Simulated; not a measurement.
**Molecular dynamics of C2H7AlBNO (part 1 of 2)**

- system: C2H7AlBNO
- method: RKS revPBE-d3bjatm/6-31G*

The geometry comes from this level: PBE0-D4/def2-TZVP. Figures and captions count atoms from 1; the log counts them from 0 in places.

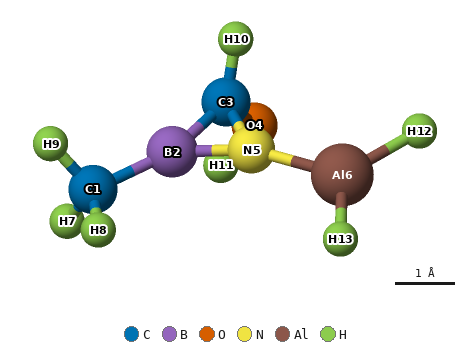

**Figure 1.** The input geometry (ball-and-stick view, seen at a tilt; atoms are numbered from 1 in the order of the input). Sticks mark near contacts.

### The input
```yaml
crystal:
  periodic: [false, false, false]
  atoms:
    - {symbol: C, position_ang: [-1.245747, -1.592939, -0.748904]}
    - {symbol: B, position_ang: [-0.206401, -0.676709, -0.056286]}
    - {symbol: C, position_ang: [0.678771, -0.223938, 1.112103]}
    - {symbol: O, position_ang: [0.212381, 0.432779, 2.254587]}
    - {symbol: N, position_ang: [0.507465, 0.494020, -0.185309]}
    - {symbol: Al, position_ang: [1.055226, 2.039188, -0.896086]}
    - {symbol: H, position_ang: [-2.136143, -1.707948, -0.122606]}
    - {symbol: H, position_ang: [-1.558528, -1.224330, -1.727722]}
    - {symbol: H, position_ang: [-0.835953, -2.600546, -0.871255]}
    - {symbol: H, position_ang: [1.691620, -0.572791, 1.298461]}
    - {symbol: H, position_ang: [-0.721968, 0.246296, 2.366882]}
    - {symbol: H, position_ang: [2.151724, 2.876396, -0.127561]}
    - {symbol: H, position_ang: [0.427852, 2.475621, -2.281503]}
basis:
  gaussian: {orbitals: "6-31G*"}
hamiltonian: {xc: {name: revPBE}, dispersion: d3bjatm}
md: {timestep: 2 fs, n_steps: 30, ensemble: nvt_langevin, temperature: 300, initial_velocities: maxwell_boltzmann, friction: 0.01, seed: 453}
```

Hardware: 4 threads of AMD EPYC, 23 GiB of memory available, shared host.

Launch command:
```bash
dft run in.yaml --threads 4 --pin off --events-out ev --progress --plain --max-ram 10444MiB
```

### Log
```
Functional definition: revPBE
  name "revPBE"
  cite "Zhang & Yang, Phys. Rev. Lett. 80, 890 (1998) doi:10.1103/PhysRevLett.80.890"
  cite "Perdew, Burke & Ernzerhof, Phys. Rev. Lett. 77, 3865 (1996) doi:10.1103/PhysRevLett.77.3865"
  parameter kappa = 1.245
  parameter beta = 0.06672455060314922
  exchange = pbe_x(kappa = kappa, mu = beta*pi^2/3)
  correlation = pbe_c(beta = beta)
1302 factors; their error is unknown
mean field evaluation 1: about -12981.2522 eV, gradient 7.8e1 eV
mean field evaluation 2: about -12917.4155 eV, gradient 1.6e2 eV
mean field evaluation 4: about -12994.0484 eV, gradient 1.2e1 eV
mean field evaluation 8: about -12994.4557 eV, gradient 2.0e-1 eV
mean field evaluation 16: about -12994.3791 eV, gradient 2.9e-3 eV
mean field -12994.37912381 eV, -477.5346248934 hartree, gradient 2.7e-5 eV, S^2 0.000000; 0 other end points of the search recorded, 0 dependent functions left out
the calculation of the forces begins
reference -12994.37918001 eV, -477.5346269587 hartree; 26, 26 occupied and 82, 82 virtual orbitals, 1302 factors
md step     0: t =     0.00 fs  T =   276.9 K  F+E_penalty+E_count = -12994.99297871 eV  E_kin = 0.465336 eV  (30 SCF iters)
these checks for a lower state are left out or cut short: starts, cluster_reference, orbital_swaps, neighbouring_geometries, increment
1302 factors; their error is unknown
mean field -12994.22762282 eV, -477.5290573348 hartree, gradient 9.2e-6 eV, S^2 0.000000; 0 other end points of the search recorded, 0 dependent functions left out
the calculation of the forces begins
reference -12994.22767923 eV, -477.5290594080 hartree; 26, 26 occupied and 82, 82 virtual orbitals, 1302 factors
md step     1: t =     2.00 fs  T =   185.7 K  F+E_penalty+E_count = -12994.84106633 eV  E_kin = 0.312125 eV  (31 SCF iters, 5 dispersion substeps)
[... from here on the SCF iterations and repeated set-up lines of each step are left out, up to the last step ...]
md step     2: t =     4.00 fs  T =   164.1 K  F+E_penalty+E_count = -12994.78944117 eV  E_kin = 0.275703 eV  (32 SCF iters, 5 dispersion substeps)
md step     3: t =     6.00 fs  T =   117.9 K  F+E_penalty+E_count = -12994.70202870 eV  E_kin = 0.198053 eV  (32 SCF iters, 5 dispersion substeps)
md step     4: t =     8.00 fs  T =   134.5 K  F+E_penalty+E_count = -12994.72454364 eV  E_kin = 0.226044 eV  (32 SCF iters, 5 dispersion substeps)
md step     5: t =    10.00 fs  T =   165.9 K  F+E_penalty+E_count = -12994.77728591 eV  E_kin = 0.278789 eV  (32 SCF iters, 5 dispersion substeps)
md step     6: t =    12.00 fs  T =   187.8 K  F+E_penalty+E_count = -12994.77431099 eV  E_kin = 0.315603 eV  (32 SCF iters, 5 dispersion substeps)
md step     7: t =    14.00 fs  T =   183.6 K  F+E_penalty+E_count = -12994.78396494 eV  E_kin = 0.308508 eV  (32 SCF iters, 5 dispersion substeps)
md step     8: t =    16.00 fs  T =   193.0 K  F+E_penalty+E_count = -12994.80740812 eV  E_kin = 0.324343 eV  (32 SCF iters, 5 dispersion substeps)
md step     9: t =    18.00 fs  T =   172.2 K  F+E_penalty+E_count = -12994.79443829 eV  E_kin = 0.289335 eV  (32 SCF iters, 5 dispersion substeps)
md step    10: t =    20.00 fs  T =   221.4 K  F+E_penalty+E_count = -12994.87731232 eV  E_kin = 0.372105 eV  (32 SCF iters, 5 dispersion substeps)
md step    11: t =    22.00 fs  T =   191.2 K  F+E_penalty+E_count = -12994.76830887 eV  E_kin = 0.321364 eV  (32 SCF iters, 5 dispersion substeps)
md step    12: t =    24.00 fs  T =   187.1 K  F+E_penalty+E_count = -12994.81045357 eV  E_kin = 0.314453 eV  (32 SCF iters, 5 dispersion substeps)
md step    13: t =    26.00 fs  T =   180.6 K  F+E_penalty+E_count = -12994.77316281 eV  E_kin = 0.303419 eV  (32 SCF iters, 5 dispersion substeps)
md step    14: t =    28.00 fs  T =   184.9 K  F+E_penalty+E_count = -12994.80018148 eV  E_kin = 0.310780 eV  (32 SCF iters, 5 dispersion substeps)
md step    15: t =    30.00 fs  T =   189.8 K  F+E_penalty+E_count = -12994.82782897 eV  E_kin = 0.318886 eV  (32 SCF iters, 5 dispersion substeps)
md step    16: t =    32.00 fs  T =   178.0 K  F+E_penalty+E_count = -12994.78131594 eV  E_kin = 0.299048 eV  (32 SCF iters, 5 dispersion substeps)
md step    17: t =    34.00 fs  T =   193.2 K  F+E_penalty+E_count = -12994.79450870 eV  E_kin = 0.324689 eV  (31 SCF iters, 5 dispersion substeps)
md step    18: t =    36.00 fs  T =   165.4 K  F+E_penalty+E_count = -12994.79121006 eV  E_kin = 0.277853 eV  (31 SCF iters, 5 dispersion substeps)
md step    19: t =    38.00 fs  T =   189.7 K  F+E_penalty+E_count = -12994.78881319 eV  E_kin = 0.318713 eV  (32 SCF iters, 5 dispersion substeps)
md step    20: t =    40.00 fs  T =   202.1 K  F+E_penalty+E_count = -12994.79085364 eV  E_kin = 0.339680 eV  (32 SCF iters, 5 dispersion substeps)
md step    21: t =    42.00 fs  T =   218.5 K  F+E_penalty+E_count = -12994.78144254 eV  E_kin = 0.367088 eV  (32 SCF iters, 5 dispersion substeps)
md step    22: t =    44.00 fs  T =   226.9 K  F+E_penalty+E_count = -12994.77185972 eV  E_kin = 0.381251 eV  (32 SCF iters, 5 dispersion substeps)
md step    23: t =    46.00 fs  T =   270.2 K  F+E_penalty+E_count = -12994.81184445 eV  E_kin = 0.454035 eV  (32 SCF iters, 5 dispersion substeps)
md step    24: t =    48.00 fs  T =   217.9 K  F+E_penalty+E_count = -12994.76129827 eV  E_kin = 0.366158 eV  (32 SCF iters, 5 dispersion substeps)
md step    25: t =    50.00 fs  T =   200.5 K  F+E_penalty+E_count = -12994.78703678 eV  E_kin = 0.336897 eV  (32 SCF iters, 5 dispersion substeps)
md step    26: t =    52.00 fs  T =   237.2 K  F+E_penalty+E_count = -12994.85168602 eV  E_kin = 0.398518 eV  (31 SCF iters, 5 dispersion substeps)
md step    27: t =    54.00 fs  T =   211.9 K  F+E_penalty+E_count = -12994.77733221 eV  E_kin = 0.356020 eV  (32 SCF iters, 5 dispersion substeps)
md step    28: t =    56.00 fs  T =   197.5 K  F+E_penalty+E_count = -12994.78813665 eV  E_kin = 0.331925 eV  (32 SCF iters, 5 dispersion substeps)
md step    29: t =    58.00 fs  T =   134.5 K  F+E_penalty+E_count = -12994.66854093 eV  E_kin = 0.226043 eV  (32 SCF iters, 5 dispersion substeps)
these checks for a lower state are left out or cut short: starts, cluster_reference, orbital_swaps, neighbouring_geometries, increment
1302 factors; their error is unknown
mean field -12994.06414080 eV, -477.5230494814 hartree, gradient 8.7e-6 eV, S^2 0.000000; 0 other end points of the search recorded, 0 dependent functions left out
the calculation of the forces begins
reference -12994.06419625 eV, -477.5230515190 hartree; 26, 26 occupied and 82, 82 virtual orbitals, 1302 factors
1302 factors; their error is unknown
mean field evaluation 256: about -12928.0789 eV, gradient 1.5e2 eV
mean field -12994.06414080 eV, -477.5230494814 hartree, gradient 2.7e-5 eV, S^2 0.000000; 1 other end points of the search recorded, 0 dependent functions left out
the calculation of the forces begins
reference -12994.06419625 eV, -477.5230515190 hartree; 26, 26 occupied and 82, 82 virtual orbitals, 1302 factors
md step    30: t =    60.00 fs  T =   119.1 K  F+E_penalty+E_count = -12994.66992208 eV  E_kin = 0.200122 eV  (31 SCF iters, 5 dispersion substeps)
```

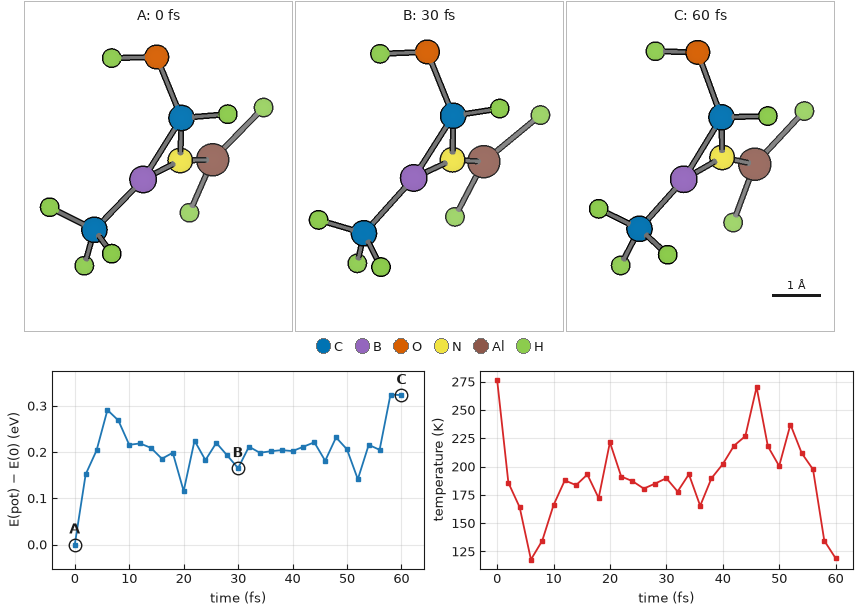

**Figure 2.** Frames of the molecular dynamics (ball-and-stick, seen at a tilt) above the curves, on which the letters mark them. The trajectory kept here has 31 frames over 60 fs. The temperature starts at 277 K, ranges from 118 to 277 K and averages 197 K over the second half. The potential energy ends 0.323 eV above its first value. After an unweighted best fit of the last frame on the first, the root-mean-square displacement is 0.19 Å.

```
Total energy: -12994.66997752 eV, -477.5453135703 hartree
Atom 0 at    -1.112758    -1.642932    -0.568231 Å, force    -1.342608    -0.534528    -3.132775 eV/Å
Atom 1 at    -0.185744    -0.637155     0.010410 Å, force     1.094620     1.276270     1.256461 eV/Å
Atom 2 at     0.712253    -0.188796     1.196188 Å, force    -0.507696     0.635219     0.459967 eV/Å
Atom 3 at     0.291779     0.472512     2.425625 Å, force     1.300689    -0.518425    -0.909233 eV/Å
Atom 4 at     0.518315     0.557917    -0.164563 Å, force    -0.134638    -0.969476     0.944530 eV/Å
Atom 5 at     0.998282     1.953277    -1.125435 Å, force     0.433801     1.748795    -0.991395 eV/Å
Atom 6 at    -1.880873    -1.935324     0.124299 Å, force    -0.650339    -0.422412     0.657359 eV/Å
Atom 7 at    -1.647646    -1.339814    -1.579727 Å, force     1.017844    -0.551851     1.612578 eV/Å
Atom 8 at    -0.463724    -2.529127    -0.751258 Å, force    -0.359222    -0.067272    -0.109349 eV/Å
Atom 9 at     1.743343    -0.548199     1.353157 Å, force    -0.205696     0.218300     0.126075 eV/Å
Atom 10 at    -0.635704     0.741329     2.367914 Å, force    -0.569099    -0.102218    -0.374316 eV/Å
Atom 11 at     2.027694     3.097730    -0.541487 Å, force    -0.266006    -0.449463    -0.078555 eV/Å
Atom 12 at     0.351121     2.217758    -2.630224 Å, force     0.188351    -0.262939     0.538654 eV/Å
Dipole moment:    -0.267839    -0.270698    -0.128595 e Å
```

### Trajectory as extended XYZ (Å, eV, eV/Å), 31 frames, from step=0 to step=30
```
13
Properties=species:S:1:pos:R:3:forces:R:3 step=0 time_fs=0.0 energy=-12994.99298 temperature=276.9
C    -1.2457   -1.5929   -0.7489    0.0006   0.0250  -0.0090
B    -0.2064   -0.6767   -0.0563   -0.3629  -0.5988  -0.0457
C     0.6788   -0.2239    1.1121    0.0443  -0.4649   0.2635
O     0.2124    0.4328    2.2546    0.7256   0.5648   0.6628
N     0.5075    0.4940   -0.1853    0.1414   0.3952  -0.4739
Al    1.0552    2.0392   -0.8961    0.1195   0.4126  -0.1717
H    -2.1361   -1.7079   -0.1226   -0.3165  -0.0497   0.2063
H    -1.5585   -1.2243   -1.7277   -0.1225   0.1228  -0.3580
H    -0.8360   -2.6005   -0.8713    0.1291  -0.3531  -0.0501
H     1.6916   -0.5728    1.2985    0.4022  -0.0892   0.0874
H    -0.7220    0.2463    2.3669   -0.8515  -0.1935  -0.0050
H     2.1517    2.8764   -0.1276    0.1965   0.1456   0.1447
H     0.4279    2.4756   -2.2815   -0.1058   0.0831  -0.2513
13
Properties=species:S:1:pos:R:3:forces:R:3 step=1 time_fs=2.0 energy=-12994.84107 temperature=185.7
C    -1.2368   -1.5798   -0.7582   -0.6273  -1.0869   2.0648
B    -0.2001   -0.6811   -0.0435   -0.7555  -0.9607  -0.5550
C     0.6701   -0.2119    1.1091    0.1031  -0.6201   0.7758
O     0.2142    0.4351    2.2510    1.4249   1.1106   0.8386
N     0.5057    0.4837   -0.1769    0.4285   1.1536  -0.8260
Al    1.0541    2.0319   -0.9019    0.1139   0.5138  -0.1448
H    -2.1345   -1.7151   -0.0529    0.7720   0.1379  -0.8610
H    -1.5627   -1.2642   -1.7144   -0.5805   0.7176  -1.3348
H    -0.8363   -2.6000   -0.8852    0.0848  -0.1413   0.1038
H     1.6700   -0.5400    1.3322    0.8524  -0.3469  -0.0528
H    -0.6952    0.2495    2.4113   -1.7974  -0.4333   0.0817
H     2.1441    2.9345   -0.1565    0.0255  -0.0584   0.0507
H     0.4029    2.4634   -2.2896   -0.0443   0.0143  -0.1410
13
Properties=species:S:1:pos:R:3:forces:R:3 step=2 time_fs=4.0 energy=-12994.78944 temperature=164.1
C    -1.2294   -1.5683   -0.7605   -0.9878  -1.5297   1.0318
B    -0.1946   -0.6886   -0.0295   -0.9476  -1.0848  -1.0547
C     0.6619   -0.2023    1.1076    1.2312  -1.0460   1.4039
O     0.2191    0.4386    2.2502   -1.3678   0.8077   1.6334
N     0.5037    0.4760   -0.1708    0.5562   1.5879  -1.0566
Al    1.0516    2.0249   -0.9087    0.1279   0.6456  -0.1285
H    -2.1040   -1.7183   -0.0182    0.7260   0.2040  -1.1041
H    -1.5858   -1.2718   -1.7544   -0.1534   0.4260   0.0269
H    -0.8401   -2.6125   -0.8930   -0.0313   0.3733   0.1776
H     1.6853   -0.5233    1.3593    0.1057  -0.1889  -0.3492
H    -0.7369    0.2352    2.4579    0.8568   0.0957  -0.5038
H     2.1431    2.9776   -0.1832   -0.1305  -0.2485  -0.0361
H     0.3766    2.4557   -2.2965    0.0146  -0.0423  -0.0407
13
Properties=species:S:1:pos:R:3:forces:R:3 step=3 time_fs=6.0 energy=-12994.70203 temperature=117.9
C    -1.2254   -1.5622   -0.7600   -0.6309  -1.2895  -0.8367
B    -0.1930   -0.7002   -0.0176   -0.7600  -0.7392  -1.3478
C     0.6583   -0.1951    1.1100    1.9844  -1.2762   1.6917
O     0.2206    0.4441    2.2537   -2.0139   0.6919   1.8293
N     0.5021    0.4717   -0.1676    0.4709   1.5204  -1.0594
Al    1.0485    2.0185   -0.9162    0.0721   0.7274  -0.1892
H    -2.0468   -1.7072   -0.0285   -0.3559   0.0363  -0.3761
H    -1.6146   -1.2658   -1.7970    0.3920   0.1044   1.3325
H    -0.8439   -2.6110   -0.8938   -0.0081   0.4213   0.1250
H     1.7061   -0.5157    1.3672   -0.5217  -0.0313  -0.4806
H    -0.7456    0.2209    2.4825    1.4826   0.2608  -0.6801
H     2.1375    3.0038   -0.2104   -0.1853  -0.3406  -0.0603
H     0.3492    2.4471   -2.3034    0.0738  -0.0857   0.0516
13
Properties=species:S:1:pos:R:3:forces:R:3 step=4 time_fs=8.0 energy=-12994.72454 temperature=134.5
C    -1.2229   -1.5609   -0.7600    0.1225  -0.6184  -1.8559
B    -0.1955   -0.7162   -0.0115   -0.1318   0.1645  -1.1705
C     0.6623   -0.1914    1.1184    1.5349  -1.1199   1.2697
O     0.2181    0.4530    2.2616   -0.2973   0.9341   1.2093
N     0.5001    0.4709   -0.1695    0.2316   0.9511  -0.7583
Al    1.0461    2.0133   -0.9229   -0.0331   0.7598  -0.3034
H    -2.0048   -1.6924   -0.0539   -1.6299  -0.2405   0.7205
H    -1.6275   -1.2583   -1.7924    0.5294   0.0827   1.3642
H    -0.8364   -2.5840   -0.8882    0.1575  -0.2419  -0.0209
H     1.7039   -0.5049    1.3549   -0.2442  -0.1136  -0.3062
H    -0.6999    0.2134    2.4785   -0.2021  -0.0999  -0.2275
H     2.1274    3.0210   -0.2392   -0.1647  -0.3548  -0.0367
H     0.3224    2.4317   -2.3094    0.1274  -0.1031   0.1157
13
Properties=species:S:1:pos:R:3:forces:R:3 step=5 time_fs=10.0 energy=-12994.77729 temperature=165.9
C    -1.2175   -1.5605   -0.7644   -0.7597  -0.6214   0.0049
B    -0.2015   -0.7325   -0.0107    0.6993   1.2614  -0.5766
C     0.6717   -0.1912    1.1311    0.0513  -0.6991   0.3660
O     0.2157    0.4621    2.2728    1.5510   1.1748   0.5038
N     0.4962    0.4722   -0.1749   -0.0156   0.2268  -0.3049
Al    1.0444    2.0093   -0.9295   -0.1186   0.6965  -0.3457
H    -2.0317   -1.6892   -0.0473   -0.7059  -0.1877   0.0641
H    -1.6161   -1.2484   -1.7403    0.1377   0.4003   0.0584
H    -0.8196   -2.5581   -0.8810    0.2646  -0.9404  -0.1487
H     1.6850   -0.4923    1.3326    0.8252  -0.3927   0.0631
H    -0.6677    0.2095    2.4625   -1.9578  -0.5488   0.2384
H     2.1177    3.0277   -0.2699   -0.0882  -0.3020   0.0233
H     0.3049    2.4069   -2.3084    0.1167  -0.0676   0.0539
13
Properties=species:S:1:pos:R:3:forces:R:3 step=6 time_fs=12.0 energy=-12994.77431 temperature=187.8
C    -1.2136   -1.5621   -0.7692   -1.4670  -1.6636   2.3368
B    -0.2074   -0.7442   -0.0132    1.3966   2.0703   0.1332
C     0.6817   -0.1921    1.1458   -0.6771  -0.6000  -0.4465
O     0.2156    0.4728    2.2838   -0.6334   0.2405   0.7140
N     0.4925    0.4734   -0.1822   -0.1600  -0.3337   0.1227
Al    1.0422    2.0077   -0.9380   -0.1908   0.5020  -0.3046
H    -2.0928   -1.6978   -0.0380    0.6882  -0.0439  -0.8823
H    -1.5931   -1.2255   -1.6903   -0.4461   0.8123  -1.5789
H    -0.7964   -2.5630   -0.8792    0.0003  -0.6508  -0.1871
H     1.6945   -0.4986    1.3097    0.9609  -0.3398   0.2848
H    -0.7140    0.1886    2.4594    0.4454   0.1771  -0.1927
H     2.1072    3.0251   -0.3041    0.0462  -0.1771   0.1206
H     0.2989    2.3751   -2.3054    0.0368   0.0066  -0.1201
13
Properties=species:S:1:pos:R:3:forces:R:3 step=7 time_fs=14.0 energy=-12994.78397 temperature=183.6
C    -1.2153   -1.5687   -0.7670   -1.7054  -2.1323   1.1886
B    -0.2106   -0.7485   -0.0151    1.6850   2.3532   0.5816
C     0.6887   -0.1935    1.1582    0.1235  -0.7714  -0.7075
O     0.2120    0.4866    2.2958   -1.4502  -0.4314   0.4392
N     0.4895    0.4738   -0.1897   -0.1610  -0.6304   0.4660
Al    1.0395    2.0090   -0.9476   -0.2391   0.2715  -0.2321
H    -2.1274   -1.7088   -0.0616    1.0049  -0.0526  -0.9434
H    -1.5871   -1.1769   -1.7067    0.0304   0.2054  -0.5509
H    -0.7645   -2.5967   -0.8857   -0.5557   0.4512  -0.1612
H     1.7409   -0.5196    1.2991   -0.3375   0.1435   0.2564
H    -0.7430    0.1720    2.4479    1.4923   0.5689  -0.2530
H     2.1027    3.0190   -0.3375    0.1691  -0.0519   0.2100
H     0.2967    2.3474   -2.3051   -0.0563   0.0763  -0.2937
13
Properties=species:S:1:pos:R:3:forces:R:3 step=8 time_fs=16.0 energy=-12994.80741 temperature=193.0
C    -1.2211   -1.5818   -0.7621   -0.9784  -1.3451  -0.8909
B    -0.2103   -0.7459   -0.0135    1.4723   2.0639   0.6437
C     0.6948   -0.1968    1.1660    0.6410  -0.6377  -0.5981
O     0.2047    0.4999    2.3100    0.1659  -0.3600  -0.3548
N     0.4862    0.4727   -0.1944   -0.0022  -0.5926   0.6486
Al    1.0379    2.0129   -0.9571   -0.3340  -0.0035  -0.1858
H    -2.1183   -1.7152   -0.1107    0.1901  -0.2249  -0.2571
H    -1.5830   -1.1216   -1.7446    0.5859  -0.6488   0.9101
H    -0.7460   -2.6185   -0.8980   -0.8068   0.9425  -0.1627
H     1.7732   -0.5374    1.3032   -1.1050   0.4480   0.1996
H    -0.7116    0.1743    2.4145   -0.0036   0.1699   0.1389
H     2.1063    3.0062   -0.3635    0.2782   0.0676   0.2789
H     0.2921    2.3269   -2.3105   -0.1033   0.1206  -0.3704
13
Properties=species:S:1:pos:R:3:forces:R:3 step=9 time_fs=18.0 energy=-12994.79444 temperature=172.2
C    -1.2270   -1.5985   -0.7597    0.5137   0.2076  -1.7944
B    -0.2053   -0.7375   -0.0103    0.8711   1.3183   0.5251
C     0.7024   -0.2023    1.1703    0.2332  -0.1472  -0.3437
O     0.1985    0.5119    2.3247    1.9544  -0.1155  -0.9969
N     0.4830    0.4709   -0.1965    0.2924  -0.2459   0.6603
Al    1.0367    2.0182   -0.9673   -0.3628  -0.1870  -0.1229
H    -2.0948   -1.7274   -0.1594   -1.2584  -0.4197   0.7963
H    -1.5600   -1.0909   -1.7416    0.5693  -0.8884   1.0525
H    -0.7566   -2.6002   -0.9114   -0.4482   0.2349  -0.2889
H     1.7658   -0.5405    1.3170   -0.7843   0.3973   0.1823
H    -0.6839    0.1824    2.3836   -1.7439  -0.3685   0.4083
H     2.1208    2.9962   -0.3745    0.2486   0.0708   0.2549
H     0.2861    2.3078   -2.3258   -0.0849   0.1432  -0.3329
```

Cost: the run behind this (13 atoms in its input) needed 32 s of wall time on 4 threads of AMD EPYC 7B13. The machine was shared with other jobs. The program was a development build.
